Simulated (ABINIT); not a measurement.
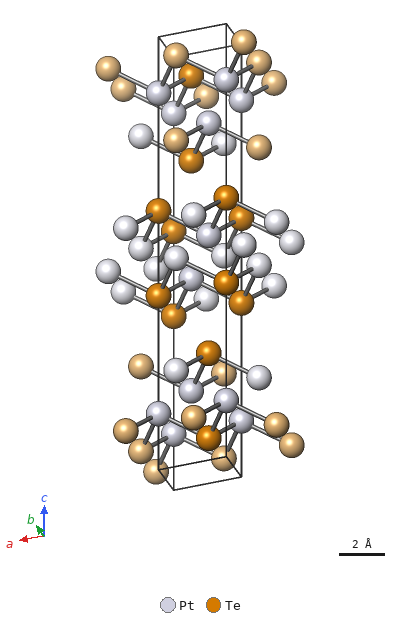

Figure 1. The structure as given in the input (ball-and-stick view of the cell 3 times as large as that of the calculation, set on its symmetry axes, seen at an oblique angle; neighbours outside the cell are drawn fainter). An atom can appear more than once, as a periodic image.

**Positron calculation, with input and output: PtTe (part 1 of 2)**

The run: positron calculation of PtTe (R-3m, 4 atoms in the cell). Method and program: Kohn-Sham DFT of a periodic cell, LDA, JTH PAW LDA v2.0, no spin polarisation (ABINIT 10.8.3).

The structure derives from an entry of the Crystallography Open Database.

Input
```
ndtset 2

pp_dirpath "./"
pseudos "Pt.LDA_PW-JTH.xml, Te.LDA_PW-JTH.xml"

acell 3*1.0 Angstrom
rprim
     1.9815661262     1.1440577364     6.6610334788
    -1.9815661262     1.1440577364     6.6610334788
     0.0000000000    -2.2881154728     6.6610334788
ntypat 2
znucl 78 52
natom 4
typat 1 1 2 2
xred
   0.1296666667   0.1296666667   0.1296666667
   0.8703333333   0.8703333333   0.8703333333
   0.4020000000   0.4020000000   0.4020000000
   0.5980000000   0.5980000000   0.5980000000

ecut 12.0
pawecutdg 24.0

ixc 7

nstep 80

iomode 3
prteig 0
prtebands 0
prtwf 0

kptopt1 1
ngkpt1 6 6 6
nshiftk1 1
shiftk1 0.0 0.0 0.0
nband1 20
occopt1 3
tsmear1 0.00183747
tolvrs1 1.0e-10
prtden1 1

positron2 1
ixcpositron2 11
getden2 1
kptopt2 0
nkpt2 1
kpt2 0.0 0.0 0.0
nband2 1
occopt2 2
occ2 1.0
posocc2 1.0
toldfe2 1.0e-7
nline2 10
nnsclo2 2
optforces2 0
optstress2 0
prtden2 0
```

Command:
```bash
abinit run.abi > log 2>&1
```

What the program printed
```
.Version 10.8.3 of ABINIT
 DATASET    1 : space group R-3 m (#166); Bravais hR (rhombohedral)
================================================================================
 Values of the parameters that define the memory need for DATASET  1.
     intxc =       0    ionmov =       0      iscf =      17    lmnmax =      18
     lnmax =       6     mgfft =      45  mpssoang =       3    mqgrid =    3001
     natom =       4  nloc_mem =       2    nspden =       1   nspinor =       1
    nsppol =       1      nsym =      12    n1xccc =       1    ntypat =       2
    occopt =       3   xclevel =       1
       mpw =        1226          nfft =       91125          nkpt =          32
 PAW method is used; the additional fine FFT grid is defined by:
   mgfftf=        60    nfftf =    216000
================================================================================
================================================================================

 DATASET    2 : space group R-3 m (#166); Bravais hR (rhombohedral)
================================================================================
 Values of the parameters that define the memory need for DATASET  2.
     intxc =       0    ionmov =       0      iscf =      17    lmnmax =      18
     lnmax =       6     mgfft =      45  mpssoang =       3    mqgrid =    3001
     natom =       4  nloc_mem =       2    nspden =       1   nspinor =       1
    nsppol =       1      nsym =      12    n1xccc =       1    ntypat =       2
    occopt =       2   xclevel =       1
       mpw =         613          nfft =       91125          nkpt =           1
 PAW method is used; the additional fine FFT grid is defined by:
   mgfftf=        60    nfftf =    216000
================================================================================
================================================================================

--------------------------------------------------------------------------------
------------- Echo of variables that govern the present computation ------------
--------------------------------------------------------------------------------
 -outvars: echo values of preprocessed input variables --------
            acell      1.8897261259E+00  1.8897261259E+00  1.8897261259E+00 Bohr
              amu      1.95080000E+02  1.27600000E+02
             ecut      1.20000000E+01 Hartree
           getden1          0
           getden2          1
              ixc           7
      ixcpositron1          1
      ixcpositron2         11
           jdtset        1    2
           kptopt1          1
           kptopt2          0
         kptrlatt        6    0    0      0    6    0      0    0    6
          kptrlen1     4.49354073E+01
          kptrlen2     3.00000000E+01
            natom           4
            nband1         20
            nband2          1
           ndtset           2
            ngfft          45      45      45
          ngfftdg          60      60      60
             nkpt1         32
             nkpt2          1
            nline1          4
            nline2         10
           nnsclo1          0
           nnsclo2          2
            nstep          80
             nsym          12
           ntypat           2
           occopt1          3
           occopt2          2
        optforces1          2
        optforces2          0
        optstress1          1
        optstress2          0
        pawecutdg      2.40000000E+01 Hartree
         positron1          0
         positron2          1
           prtden1          1
           prtden2          0
        prtebands           0
           prteig           0
            prtwf           0
            rprim      1.9815661262E+00  1.1440577364E+00  6.6610334788E+00
                      -1.9815661262E+00  1.1440577364E+00  6.6610334788E+00
                       0.0000000000E+00 -2.2881154728E+00  6.6610334788E+00
           shiftk1     0.00000000E+00  0.00000000E+00  0.00000000E+00
           shiftk2     5.00000000E-01  5.00000000E-01  5.00000000E-01
          spgroup         166
           toldfe1     0.00000000E+00 Hartree
           toldfe2     1.00000000E-07 Hartree
           tolvrs1     1.00000000E-10
           tolvrs2     0.00000000E+00
           tsmear1     1.83747000E-03 Hartree
           tsmear2     1.00000000E-02 Hartree
            typat      1  1  2  2
           useylm           1
           xangst     -1.3188816858E-17 -1.2061575626E-17  2.5911420239E+00
                       5.0065980765E-17  2.1576555021E-17  1.7391958412E+01
                       4.7492314507E-18  3.5369846304E-17  8.0332063754E+00
                      -4.7492314507E-18  8.2131098346E-17  1.1949894061E+01
            xcart     -2.4923251786E-17 -2.2793074580E-17  4.8965487785E+00
                       9.4610991871E-17  4.0773779730E-17  3.2866038193E+01
                       8.9747467503E-18  6.6839322630E-17  1.5180559962E+01
                      -8.9747467503E-18  1.5520528229E-16  2.2582027009E+01
             xred      1.2966666670E-01  1.2966666670E-01  1.2966666670E-01
                       8.7033333330E-01  8.7033333330E-01  8.7033333330E-01
                       4.0200000000E-01  4.0200000000E-01  4.0200000000E-01
                       5.9800000000E-01  5.9800000000E-01  5.9800000000E-01
            znucl       78.00000   52.00000

================================================================================

 chkinp: Checking input parameters for consistency, jdtset=   1.

 chkinp: Checking input parameters for consistency, jdtset=   2.

================================================================================
== DATASET  1 ==================================================================

--- !DatasetInfo
iteration_state: {dtset: 1, }
dimensions: {natom: 4, nkpt: 32, mband: 20, nsppol: 1, nspinor: 1, nspden: 1, mpw: 1226, }
cutoff_energies: {ecut:  12.0, pawecutdg:  24.0, }
electrons: {nelect:   3.20000000E+01, charge:   0.00000000E+00, occopt:   3.00000000E+00, tsmear:   1.83747000E-03, }
meta: {optdriver: 0, ionmov: 0, optcell: 0, iscf: 17, paral_kgb: 0, }
...

 Exchange-correlation functional for the present dataset will be:
  LDA: Perdew-Wang 92 LSD fit to Ceperley-Alder data - ixc=7
  J.P.Perdew and Y.Wang, PRB 45, 13244 (1992)

 Real(R)+Recip(G) space primitive vectors, cartesian coordinates (Bohr,Bohr^-1):
 R(1)=  3.7446173  2.1619558 12.5875290  G(1)=  0.1335250  0.0770907  0.0264812
 R(2)= -3.7446173  2.1619558 12.5875290  G(2)= -0.1335250  0.0770907  0.0264812
 R(3)=  0.0000000 -4.3239116 12.5875290  G(3)=  0.0000000 -0.1541814  0.0264812
 Unit cell volume ucvol=  6.1142893E+02 bohr^3
 Angles (23,13,12)=  3.26815580E+01  3.26815580E+01  3.26815580E+01 degrees

 Coarse grid specifications (used for wave-functions):

 getcut: wavevector=  0.0000  0.0000  0.0000  ngfft=  45  45  45
         ecut(hartree)=     12.000   => boxcut(ratio)=   2.12240

 Fine grid specifications (used for densities):

 getcut: wavevector=  0.0000  0.0000  0.0000  ngfft=  60  60  60
         ecut(hartree)=     24.000   => boxcut(ratio)=   2.04452

--- Pseudopotential description ------------------------------------------------
- pspini: atom type   1  psp file is ./Pt.LDA_PW-JTH.xml
 Pseudopotential format is: paw10
 basis_size (lnmax)=  6 (lmn_size= 18), orbitals=   0   0   1   1   2   2
 Spheres core radius: rc_sph= 2.51621648
 Shapefunction is SIN type: shapef(r)=[sin(pi*r/rshp)/(pi*r/rshp)]**2
 Radius for shape functions =  2.25451594
 Compensation charge density is not taken into account in XC energy/potential

- pspini: atom type   2  psp file is ./Te.LDA_PW-JTH.xml
 Pseudopotential format is: paw10
 basis_size (lnmax)=  4 (lmn_size=  8), orbitals=   0   0   1   1
 Spheres core radius: rc_sph= 2.31107438
 Shapefunction is SIN type: shapef(r)=[sin(pi*r/rshp)/(pi*r/rshp)]**2
 Radius for shape functions =  2.10488624
 Compensation charge density is not taken into account in XC energy/potential

   8.94218340E+03                                ecore*ucvol(ha*bohr**3)
--------------------------------------------------------------------------------

================================================================================

--- !BeginCycle
iteration_state: {dtset: 1, }
solver: {iscf: 17, nstep: 80, nline: 4, wfoptalg: 10, }
tolerances: {tolvrs: 1.00E-10, }
...

     iter   Etot(hartree)      deltaE(h)  residm     nres2
 ETOT  1  -71.153770279222    -7.115E+01 4.996E-02 2.480E+01
 ETOT  2  -71.357546498918    -2.038E-01 6.843E-03 1.949E+01
 ETOT  3  -71.262501933944     9.504E-02 2.186E-03 1.768E+00
 ETOT  4  -71.274833517959    -1.233E-02 7.857E-04 2.847E-01
 ETOT  5  -71.274942338748    -1.088E-04 7.704E-04 2.626E-02
 ETOT  6  -71.274994928951    -5.259E-05 1.716E-04 9.384E-03
 ETOT  7  -71.274982529378     1.240E-05 2.658E-04 4.016E-03
 ETOT  8  -71.274977264667     5.265E-06 9.909E-05 4.007E-04
 ETOT  9  -71.274976943176     3.215E-07 1.412E-04 2.133E-05
 ETOT 10  -71.274977350127    -4.070E-07 6.441E-05 2.263E-05
 ETOT 11  -71.274977393188    -4.306E-08 9.116E-05 2.219E-05
 ETOT 12  -71.274977339316     5.387E-08 4.302E-05 1.139E-06
 ETOT 13  -71.274977345854    -6.539E-09 6.139E-05 6.567E-07
 ETOT 14  -71.274977344279     1.575E-09 2.947E-05 1.524E-07
 ETOT 15  -71.274977344494    -2.156E-10 4.208E-05 4.075E-08
 ETOT 16  -71.274977344405     8.909E-11 2.055E-05 6.264E-09
 ETOT 17  -71.274977344405     7.532E-13 2.917E-05 5.633E-10
 ETOT 18  -71.274977344408    -3.496E-12 1.448E-05 1.758E-10
 ETOT 19  -71.274977344407     1.364E-12 2.036E-05 3.124E-12

 At SCF step   19       nres2   =  3.12E-12 < tolvrs=  1.00E-10 =>converged.

 Cartesian components of stress tensor (hartree/bohr^3)
  sigma(1 1)=  6.98040192E-05  sigma(3 2)=  0.00000000E+00
  sigma(2 2)=  6.98040183E-05  sigma(3 1)=  0.00000000E+00
  sigma(3 3)=  8.53278567E-05  sigma(2 1)=  0.00000000E+00

--- !ResultsGS
iteration_state: {dtset: 1, }
comment   : Summary of ground state results
lattice_vectors:
- [  3.7446173,   2.1619558,  12.5875290, ]
- [ -3.7446173,   2.1619558,  12.5875290, ]
- [  0.0000000,  -4.3239116,  12.5875290, ]
lattice_lengths: [  13.30947,   13.30947,   13.30947, ]
lattice_angles: [ 32.682,  32.682,  32.682, ] # degrees, (23, 13, 12)
lattice_volume:   6.1142893E+02
convergence: {deltae:  1.364E-12, res2:  3.124E-12, residm:  2.036E-05, diffor: null, }
etotal    :  -7.12749773E+01
entropy   :   0.00000000E+00
fermie    :  -7.62833334E-02
cartesian_stress_tensor: # hartree/bohr^3
- [  6.98040192E-05,   0.00000000E+00,   0.00000000E+00, ]
- [  0.00000000E+00,   6.98040183E-05,   0.00000000E+00, ]
- [  0.00000000E+00,   0.00000000E+00,   8.53278567E-05, ]
pressure_GPa:  -2.2059E+00
xred      :
- [  1.2967E-01,   1.2967E-01,   1.2967E-01, Pt]
- [  8.7033E-01,   8.7033E-01,   8.7033E-01, Pt]
- [  4.0200E-01,   4.0200E-01,   4.0200E-01, Te]
- [  5.9800E-01,   5.9800E-01,   5.9800E-01, Te]
cartesian_forces: # hartree/bohr
- [  1.05708832E-18,   4.77290580E-19,   9.32297337E-03, ]
- [ -1.05708832E-18,  -1.01221471E-18,  -9.32297337E-03, ]
- [ -9.74826213E-19,   1.03494058E-19,  -2.77838261E-03, ]
- [  9.74826213E-19,   4.31430070E-19,   2.77838261E-03, ]
force_length_stats: {min:   2.77838261E-03, max:   9.32297337E-03, mean:   6.05067799E-03, }
...

 Integrated electronic density in atomic spheres:
 ------------------------------------------------
 Atom  Sphere_radius  Integrated_density
    1        2.51622          8.70926338
    2        2.51622          8.70926338
    3        2.31107          3.12142719
    4        2.31107          3.12142719

================================================================================

 ----iterations are completed or convergence reached----

 Mean square residual over all n,k,spin=   52.307E-09; max=  20.362E-06
 reduced coordinates (array xred) for    4 atoms
       0.129666666700      0.129666666700      0.129666666700
       0.870333333300      0.870333333300      0.870333333300
       0.402000000000      0.402000000000      0.402000000000
       0.598000000000      0.598000000000      0.598000000000
 rms dE/dt=  8.6588E-02; max dE/dt=  1.1735E-01; dE/dt below (all hartree)
    1      -0.117353197582     -0.117353197582     -0.117353197582
    2       0.117353197582      0.117353197582      0.117353197582
    3       0.034972971701      0.034972971701      0.034972971701
    4      -0.034972971701     -0.034972971701     -0.034972971701

 cartesian coordinates (angstrom) at end:
    1     -0.00000000000000    -0.00000000000000     2.59114202391930
    2      0.00000000000000     0.00000000000000    17.39195841248070
    3      0.00000000000000     0.00000000000000     8.03320637543280
    4     -0.00000000000000     0.00000000000000    11.94989406096720

 cartesian forces (hartree/bohr) at end:
    1      0.00000000000000     0.00000000000000     0.00932297337078
    2     -0.00000000000000    -0.00000000000000    -0.00932297337078
    3     -0.00000000000000     0.00000000000000    -0.00277838261409
    4      0.00000000000000     0.00000000000000     0.00277838261409
 frms,max,avg= 3.9715077E-03 9.3229734E-03   0.000E+00  0.000E+00  0.000E+00 h/b
```
